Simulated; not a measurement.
# LiAg with a Ag vacancy: spectral function in the small cell's zone

Wanted: the spectral function A(k,E) of LiAg with a Ag vacancy along the parent's path. Spin–orbit coupling is left out of the bands throughout.

Main program and level: unnamed code; DFT, PBEsol, plane-wave PAW, default files, scalar-relativistic.

## 1. The host crystal

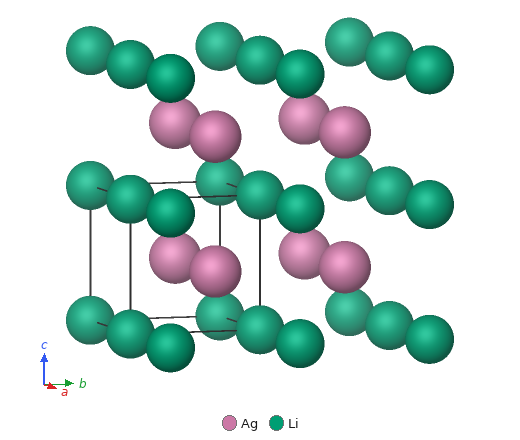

The cell as given, slightly off an axis (silver pink, lithium teal). 2×2×2 cells are drawn. Some periodic images of atoms are drawn too.

Structure file:

```cif
data_structure
_symmetry_space_group_name_H-M 'P 1'
_symmetry_Int_Tables_number 1
_cell_length_a 3.1680
_cell_length_b 3.1680
_cell_length_c 3.1680
_cell_angle_alpha 90.000
_cell_angle_beta 90.000
_cell_angle_gamma 90.000
_cell_volume 31.79
loop_
_atom_site_label
_atom_site_type_symbol
_atom_site_fract_x
_atom_site_fract_y
_atom_site_fract_z
_atom_site_occupancy
Ag1 Ag 0.50000 0.50000 0.50000 1
Li2 Li 0.00000 0.00000 0.00000 1
```

## 2. The host crystal

The perfect host is the reference for the supercell.

File input.yaml:

```yaml
crystal:
  lattice:
    - [3.168, 0.0, 0.0]
    - [0.0, 3.168, 0.0]
    - [0.0, 0.0, 3.168]
  atoms:
    - { symbol: Ag, position: [0.5, 0.5, 0.5] }
    - { symbol: Li, position: [0.0, 0.0, 0.0] }
kpoints:
  mp_grid: { grid: [8, 8, 8] }
scf:
  occupations: { method: fermi_dirac, width: 0.05 }
  n_extra_bands: 4
hamiltonian:
  xc: pbesol
  pseudopotentials: { kind: paw }
output:
  forces: true
  stress: true
```

On the command line:

```bash
dft run input.yaml --threads 2 --pin off --max-ram 6144MiB --backend cpu --events-out ev --progress --plain --runs-dir out
```

Numbers of over 12 decimals in the logs are rounded to 6 here.

Output:

```text
scf.n_extra_bands = 4 over 11 filled bands (N_el = 22.0): the run solves 15 bands
Engine: dft, aarch64-unknown-linux-gnu
Pseudopotentials: kind: paw
Pseudopotential: Ag, paw, valence charge 19, recommended cutoff 420 eV (normal), Ag.paw
Pseudopotential: Li, paw, valence charge 3, recommended cutoff 420 eV (normal), Li.paw
Functional definition: PBEsol
  exchange = pbesol_x
  correlation = pbesol_c
Crystal: 2 atoms, lattice volume = 31.795 Å³
Basis set: ecut = 420 eV, 619 PW (Γ), exchange–correlation on 48×48×48 points (8 copies of the dense FFT grid, shifted against one another)
Bands: 15, of which v1, the nominal top of the filled ones, is band 11 counted from 1 (10 counted from 0)
Symmetry: 48 space group operations
Space group: Pm-3m (ITA 221), of the structure as read, at distance tolerance 3.2e-5 Å
k-points: 35 of 512
Non-local potential: Ag, projectors of the file, l = 0: 3, l = 1: 2, l = 2: 2, l = 3: 1
Non-local potential: Li, projectors of the file, l = 0: 3, l = 1: 2, l = 2: 1
PAW form: soft (Blöchl's): semilocal exchange-correlation on the pseudo side does not see the compensation charge
PAW frozen core: Ag, regenerated for the run's functional, and the local potential with it (the file was generated under x = pbe(κ = 0.804, μ = 0.219515), c = pbe(β = 0.066725))
PAW one-centre angular grid: Ag, 590 points (default); XC on 64 Gauss nodes
PAW one-centre angular grid: Li, 110 points (default); XC on 64 Gauss nodes
Initial density: superposition of atomic densities (neutral atoms: chi_scale 0, normalization atom), corrected by the library's trained network
Initial wavefunctions: pseudopotential atomic-orbital guess
Functional: x = pbesol(κ = 0.804, μ = 0.123457), c = pbesol(β = 0.046)
SCF iter   1: F=—  HF=-7725.632786 eV  |F-HF|=—  |Δ(HF+E_count)|=         —  Δρ=5.62e-3  dr2=9.52e-3  ethr=1.77e-3  ⟨swp⟩=4.9  Hψ=2399  notcnv=0
preconditioner: auto → none  [insulator: Δε(μ)=0.153 eV  Ē_g=10.699 eV  σ=0.050 eV  W_gap=0.54  n_scr=6 (ndim 8)  ℏωp=22.8 eV  f_vac=0.000  D(μ)=0.37/eV (n_scr^D=0)  ε∞_Penn≈5.5]
SCF iter   2: F=—  HF=-7725.631009 eV  |F-HF|=—  |Δ(HF+E_count)|=   1.78e-3  Δρ=3.78e-3  dr2=4.14e-3  ethr=4.33e-5  ⟨swp⟩=2.3  Hψ=1198  notcnv=0  defer=4
SCF iter   3: F=—  HF=-7725.629813 eV  |F-HF|=—  |Δ(HF+E_count)|=   1.20e-3  Δρ=6.66e-4  dr2=3.61e-5  ethr=1.88e-5  ⟨swp⟩=2.1  Hψ=754  notcnv=0  defer=4
SCF iter   4: F=—  HF=-7725.629733 eV  |F-HF|=—  |Δ(HF+E_count)|=   7.91e-5  Δρ=7.17e-5  dr2=7.44e-7  ethr=1.64e-7  ⟨swp⟩=2.0  Hψ=721  notcnv=0  defer=4
iter 5 did not close the SCF: its close was put off for the readings that it lacked (scf_convergence_deferred on its scf_iter line)
SCF iter   5: F=-7725.629728 eV  HF=-7725.629728 eV  |F-HF|=2.74e-10  |Δ(HF+E_count)|=   5.54e-6  Δρ=9.47e-6  dr2=1.65e-8  ethr=3.38e-9  ⟨swp⟩=2.1  Hψ=757  notcnv=0  defer=4
SCF iter   6: F=-7725.629728 eV  HF=-7725.629728 eV  |F-HF|=3.37e-11  |Δ(HF+E_count)|=   3.87e-9  Δρ=1.56e-6  dr2=4.65e-10  ethr=7.49e-11  ⟨swp⟩=1.9  Hψ=1539  notcnv=0
SCF 1 converged in 6 iterations: F = -7725.629728 eV  dr2 = 4.65e-10
  greatest PAW one-centre occupation: 1.001 electrons in one spin orbital (limit 2), on the Ag atom at site 0 (counted from 0), in its partial waves of l = 0
SCF converged after 6 iterations
Free energy (F): -7725.629728 eV
Harris-Foulkes:  -7725.629728 eV  (|F-HF|=3.37e-11)
Internal energy: -7725.626761 eV  (E = F + TS)
E sigma→0 (E₀):  -7725.628245 eV
Entropy (-TS):   -0.002966 eV (-1.483 meV/atom)
Fermi energy:    9.979472 eV
--- Per-component energies (eV) ---
  E_band       = -435.092315
  E_kinetic    = 549.559796
  E_local      = -3002.583106  (includes V_loc(G=0)·N_el)
  E_nonlocal   = 48.886490
  E_hartree    = 1320.042141
  E_xc         = -194.080677
  E_vxc        = -247.823789  (∫ρ·V_xc dr)
  E_paw        = -3854.154734  (= ΣΔE_a)
  E_vpaw       = -423.215571  (= ΣTr[D̂ρ^β])
  E_aug_tail   = 0.000297  (compensation charges beyond the density's cutoff)
  E_ewald      = -2593.619708
  E_core_change = 0.322739  (= ΣΔE_core)
  E_smearing   = -0.002966  (= −TS)
  E_closure    = -0.000000  (closes the sum)
  Σ components = -7725.629728   (vs F -7725.629728, Δ=0.00e0)
--- Forces (eV/Å), atoms counted from 1 ---
  atom   1  Ag     0.00000000     0.00000000     0.00000000
  atom   2  Li    -0.00000000     0.00000000    -0.00000000
  max |Σ_I F_I| component: 1.24e-29 eV/Å
--- Stress (GPa, compression-positive) ---
       -2.494937       0.000000       0.000000
       -0.000000      -2.494937       0.000000
        0.000000       0.000000      -2.494937
  P = ⅓ Tr σ = -2.4949 GPa (-24.949 kbar)
```

The job ended after 2.1 s (2 threads of Arm Neoverse V1, shared host; peak memory 0.32 GiB).

This step gave:

```
free energy             : -7725.6297 eV
energy at zero smearing : -7725.6282 eV
smearing term TS        : 0.002966 eV
Fermi energy            : 9.979 eV
symmetry operations     : 48
pressure                : -2.495 GPa
```

At -2.5 GPa the cell is away from the equilibrium volume of this level: left free, it would shrink.

## 3. Relaxing the atoms

System of this step: Li8Ag7. The cell holds 15 atoms: 7 Ag and 8 Li. Cell: a = 6.336 Å, b = 6.336 Å, c = 6.336 Å, α = 90.0°, β = 90.0°, γ = 90.0°. It derives from LiAg. How the cell was made: vacancy; removed: Ag. Nearest the centre at fractional (0.750, 0.250, 0.250): Li8 at 2.74 Å, Li11 at 2.74 Å, Li10 at 2.74 Å, Li9 at 2.74 Å, Li12 at 2.74 Å, Li15 at 2.74 Å, Li14 at 2.74 Å, Li13 at 2.74 Å.

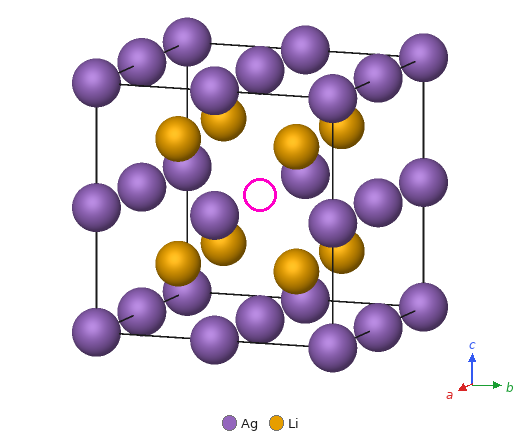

The cell of this step (silver purple, lithium orange). A ring marks the centre wherever it is empty. Some periodic images of atoms are drawn too.

Atoms near a foreign or missing neighbour move off the ideal sites, so they are relaxed first.

File input.yaml:

```yaml
crystal:
  lattice:
    - [6.336, 0.0, 0.0]
    - [0.0, 6.336, 0.0]
    - [0.0, 0.0, 6.336]
  atoms:
    - { symbol: Ag, position: [0.25, 0.25, 0.25] }
    - { symbol: Ag, position: [0.25, 0.25, 0.75] }
    - { symbol: Ag, position: [0.25, 0.75, 0.25] }
    - { symbol: Ag, position: [0.25, 0.75, 0.75] }
    - { symbol: Ag, position: [0.75, 0.25, 0.75] }
    - { symbol: Ag, position: [0.75, 0.75, 0.25] }
    - { symbol: Ag, position: [0.75, 0.75, 0.75] }
    - { symbol: Li, position: [0.0, 0.0, 0.0] }
    - { symbol: Li, position: [0.0, 0.0, 0.5] }
    - { symbol: Li, position: [0.0, 0.5, 0.0] }
    - { symbol: Li, position: [0.0, 0.5, 0.5] }
    - { symbol: Li, position: [0.5, 0.0, 0.0] }
    - { symbol: Li, position: [0.5, 0.0, 0.5] }
    - { symbol: Li, position: [0.5, 0.5, 0.0] }
    - { symbol: Li, position: [0.5, 0.5, 0.5] }
kpoints:
  mp_grid: { grid: [6, 6, 6] }
scf:
  occupations: { method: fermi_dirac, width: 0.05 }
  n_extra_bands: 17
hamiltonian:
  xc: pbesol
  pseudopotentials: { kind: paw }
output:
  forces: true
relax:
  f_tol: 0.04
  max_steps: 40
```

Output:

```text
[...]
Crystal: 15 atoms, lattice volume = 254.358 Å³
Basis set: ecut = 420 eV, 4945 PW (Γ), exchange–correlation on 90×90×90 points (8 copies of the dense FFT grid, shifted against one another)
Bands: 96, of which v1, the nominal top of the filled ones, is band 79 counted from 1 (78 counted from 0)
Symmetry: 48 space group operations
[...]
k-points: 20 of 216
[...]
SCF iter   1: F=—  HF=-54281.863075 eV  |F-HF|=—  |Δ(HF+E_count)|=         —  Δρ=5.33e-3  dr2=6.96e-2  ethr=1.77e-3  ⟨swp⟩=5.7  Hψ=6320  notcnv=0  defer=38
[...]
SCF iter   6: F=-54281.839124 eV  HF=-54281.839125 eV  |F-HF|=6.54e-7  |Δ(HF+E_count)|=   1.30e-6  Δρ=1.91e-5  dr2=1.05e-6  ethr=8.62e-9  ⟨swp⟩=2.0  Hψ=5487  notcnv=0
SCF 1 converged in 6 iterations: F = -54281.839124 eV  dr2 = 1.05e-6
[...]
relax step   1: F+E_penalty+E_count = -54281.83912420 eV  Δ(F+E_penalty+E_count) = +0.000e0 eV  max|allowed force component| = 2.039e-2 eV/Å  Δτ_max = 0.0000 Å  (6 SCF iters, dr2 threshold 4.00e-5 eV, accepted)
[...]
iter 1 solved again at ethr=6.66e-10 eV; its pass at ethr=3.10e-3 eV (dr2=1.05e-6 eV) is discarded
[...]
SCF iter   4: F=-54281.839125 eV  HF=-54281.839125 eV  |F-HF|=1.03e-8  |Δ(HF+E_count)|=   1.92e-8  Δρ=2.35e-6  dr2=1.19e-8  ethr=6.37e-11  ⟨swp⟩=3.4  Hψ=5177  notcnv=0
SCF 2 converged in 4 iterations: F = -54281.839125 eV  dr2 = 1.19e-8
[...]
relax step   2: F+E_penalty+E_count = -54281.83912476 eV  Δ(F+E_penalty+E_count) = -5.513e-7 eV  max|allowed force component| = 2.037e-2 eV/Å  Δτ_max = 0.0000 Å  (4 SCF iters, accepted)
SCF converged after 4 iterations
Free energy (F): -54281.839125 eV
[...]
Internal energy: -54281.794430 eV  (E = F + TS)
E sigma→0 (E₀):  -54281.816777 eV
Entropy (-TS):   -0.044695 eV (-2.980 meV/atom)
Fermi energy:    8.832580 eV
[...]
--- Forces (eV/Å), atoms counted from 1 ---
  atom   1  Ag     0.00000000    -0.00000000    -0.00000000
  atom   2  Ag     0.00000000    -0.00000000     0.00000000
  atom   3  Ag     0.00000000    -0.00000000    -0.00000000
  atom   4  Ag     0.00000000    -0.00000000     0.00000000
  atom   5  Ag     0.00000000    -0.00000000     0.00000000
  atom   6  Ag     0.00000000     0.00000000    -0.00000000
  atom   7  Ag     0.00000000     0.00000000     0.00000000
  atom   8  Li    -0.02037020     0.02037020     0.02037020
  atom   9  Li    -0.02037020     0.02037020    -0.02037020
  atom  10  Li    -0.02037020    -0.02037020     0.02037020
  atom  11  Li    -0.02037020    -0.02037020    -0.02037020
  atom  12  Li     0.02037020     0.02037020     0.02037020
  atom  13  Li     0.02037020     0.02037020    -0.02037020
  atom  14  Li     0.02037020    -0.02037020     0.02037020
  atom  15  Li     0.02037020    -0.02037020    -0.02037020
  max |Σ_I F_I| component: 2.78e-17 eV/Å
--- Relaxed structure (2 steps of the walk, 2 accepted, 0 SCFs on fresh bases) ---
  F+E_penalty+E_count = -54281.83912476 eV   max|allowed force component| = 2.037e-2 eV/Å
  atoms:
    - { symbol: Ag, position: [0.25, 0.25, 0.25] }
    - { symbol: Ag, position: [0.25, 0.25, 0.75] }
    - { symbol: Ag, position: [0.25, 0.75, 0.25] }
    - { symbol: Ag, position: [0.25, 0.75, 0.75] }
    - { symbol: Ag, position: [0.75, 0.25, 0.75] }
    - { symbol: Ag, position: [0.75, 0.75, 0.25] }
    - { symbol: Ag, position: [0.75, 0.75, 0.75] }
    - { symbol: Li, position: [0.0, 0.0, 0.0] }
    - { symbol: Li, position: [0.0, 0.0, 0.5] }
    - { symbol: Li, position: [0.0, 0.5, 0.0] }
    - { symbol: Li, position: [0.0, 0.5, 0.5] }
    - { symbol: Li, position: [0.5, 0.0, 0.0] }
    - { symbol: Li, position: [0.5, 0.0, 0.5] }
    - { symbol: Li, position: [0.5, 0.5, 0.0] }
    - { symbol: Li, position: [0.5, 0.5, 0.5] }
```

Elapsed: 23 s, on 2 threads; peak memory 0.83 GiB; 45 s of CPU time.

This run has no spin polarisation although its electron count is odd.

No atom moved by 0.005 Å in the relaxation.

Numbers from this step:

```yaml
free_energy: -54281.8391 eV
energy_at_zero_smearing: -54281.8168 eV
smearing_term_ts: 0.04469 eV
fermi_energy: 8.833 eV
```

(Continued in part 2 of 2.)

[Logs are printed without paths, hosts, clocks, repeated set-up lines and the standing remarks that a program may print on its own settings, such as how far it seeks lower states.]

[Hosts, paths, dates, database ids (printed as entryN), source tags and the programs' standing remarks are cut or masked in the printed files.]

[Maps of the electrostatic potential energy from the program leave out the sawtooth potential of an applied field or a dipole correction, so their vacuum need not be flat; work functions include it.]
